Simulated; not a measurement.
C7HSi6: geometry relaxation (part 1 of 5)

System: C7HSi6 (slab, 14 atoms in the cell).
Method: DFT r2SCAN, scalar-relativistic, plane waves, PAW, spin-polarised.

The structure derives from an entry of the Crystallography Open Database. The input holds or restrains some coordinates. Forces given for the steps count only the free coordinates. It belongs to a series of runs on one base structure; here: CH put at a top C site. Figures and captions count atoms from 1; the log counts them from 0 in places.

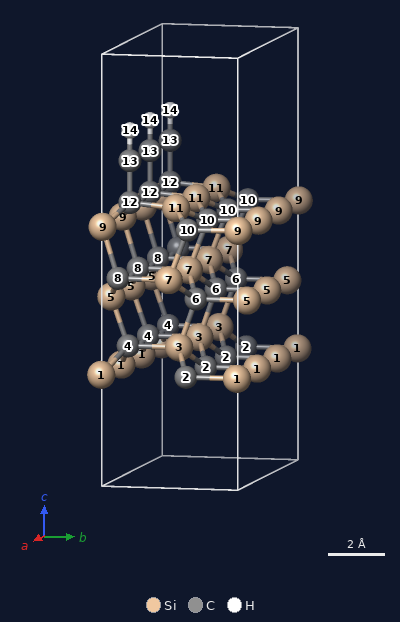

Figure 1. The structure as given in the input (ball-and-stick view of the 3 × 1 repeat of the cell, with the vacuum cut short, seen slightly off an axis; atoms are numbered from 1 in the order of the input). An atom can appear more than once, as a periodic image.

### Input file
```yaml
crystal:
  lattice:
    - [3.0751950076, 0.0, 0.0]
    - [0.0, 5.0481668526, 0.0]
    - [0.0, 0.0, 26.3141263291]
  atoms:
    - { symbol: Si, position: [0.0, 0.9953971172, 0.3230204147] }
    - { symbol: C, position: [0.0, 0.6196028828, 0.3230204147] }
    - { symbol: Si, position: [0.5, 0.4953971172, 0.3567563755] }
    - { symbol: C, position: [0.5, 0.1196028828, 0.3567563755] }
    - { symbol: Si, position: [0.5, 0.9953971172, 0.4242282969] }
    - { symbol: C, position: [0.5, 0.6196028828, 0.4242282969] }
    - { symbol: Si, position: [0.0, 0.4925453746, 0.4567309824] }
    - { symbol: C, position: [0.0, 0.1191040239, 0.4571483321] }
    - { symbol: Si, position: [0.0, 1.0053784433, 0.5278082933] }
    - { symbol: C, position: [0.0, 0.6315991532, 0.5266253433] }
    - { symbol: Si, position: [0.5, 0.4733100586, 0.5492795233] }
    - { symbol: C, position: [0.5, 0.1326889291, 0.5551782318] }
    - { symbol: C, position: [0.5, 0.1326889291, 0.6129418824], spin: 1.0 }
    - { symbol: H, position: [0.5, 0.1326889291, 0.6547445243] }
basis:
  ecutwfc: 500
kpoints:
  mp_grid: { grid: [9, 5, 1] }
hamiltonian:
  xc: r2scan
scf:
  occupations: { method: gaussian, width: 0.05 }
output:
  forces: true
  eigenvalues: true
  populations: true
  write_density: true
  write_potential: true
  elf: true
  volumetric_format: npy
magnetization:
  spin_polarized: true
relax:
  adjacent_minimum: "off"
  f_tol: 0.03
  max_steps: 70
  constraints: [{ sites: [0, 1, 2, 3, 4, 5] }]
efield:
  axis: 3
  dipole_correction: true
  ramp_width: 0.04
```

Launched with:
```bash
dft run input.yaml --threads 2 --pin off --max-ram 5120MiB --backend cpu --events-out ev --progress --plain --runs-dir out
```

### Log
```
Engine: dft, x86_64-unknown-linux-gnu
Pseudopotentials: kind: paw
Pseudopotential: Si, paw, valence charge 4, recommended cutoff 500 eV (meta_gga), Si.paw
Pseudopotential: C, paw, valence charge 4, recommended cutoff 500 eV (meta_gga), C.paw
Pseudopotential: H, paw, valence charge 1, recommended cutoff 500 eV (meta_gga), H.paw
Functional definition: r2SCAN
  parameter k0 = 0.174
  parameter k1 = 0.065
  parameter a1 = 4.9479
  exchange = r2scan_x(k0 = k0, k1 = k1, a1 = a1)
  correlation = r2scan_c
Crystal: 14 atoms, lattice volume = 408.503 Å³
Basis set: ecut = 500 eV, 10459 PW (Γ), exchange–correlation on 96×160×768 points (64 copies of the dense FFT grid, shifted against one another)
Bands: 41, of which v1, the nominal top of the filled ones, is band 27 counted from 1 (26 counted from 0)
Symmetry: 2 space group operations
k-points: 15 of 45 (time reversal used)
Non-local potential: Si, projectors of the file, l = 0: 2, l = 1: 2, l = 2: 2
Non-local potential: C, projectors of the file, l = 0: 2, l = 1: 2, l = 2: 1
Non-local potential: H, projectors of the file, l = 0: 2, l = 1: 1
PAW form: soft (Blöchl's): semilocal exchange-correlation on the pseudo side does not see the compensation charge
PAW frozen core: Si, regenerated for the run's functional (the file was generated under x = pbe(κ = 0.804, μ = 0.2195149727645171), c = pbe(β = 0.06672455060314922))
PAW frozen core: C, regenerated for the run's functional (the file was generated under x = pbe(κ = 0.804, μ = 0.2195149727645171), c = pbe(β = 0.06672455060314922))
PAW one-centre angular grid: Si, 302 points (default); XC on 160 Gauss nodes
PAW one-centre angular grid: C, 302 points (default); XC on 239 of its mesh's 2573 points in the sphere
PAW one-centre angular grid: H, 302 points (default); XC on 160 Gauss nodes
Initial density: superposition of atomic densities (neutral atoms: chi_scale 0, normalization atom)
Starting moments: Σ|m| = 1 μB on 1 of 14 sites
Initial wavefunctions: pseudopotential atomic-orbital guess
Functional: x = r2scan, c = r2scan; τ floored in thin density (d = 2e-4 eV/Å³)
```

The r2SCAN relaxation behind this (14 atoms in its input) needed 7.5 min of wall time on 2 threads of Intel Xeon 6975P-C (Granite Rapids), with a peak memory of 1.8 GiB. The host was shared, and the program was a development build.
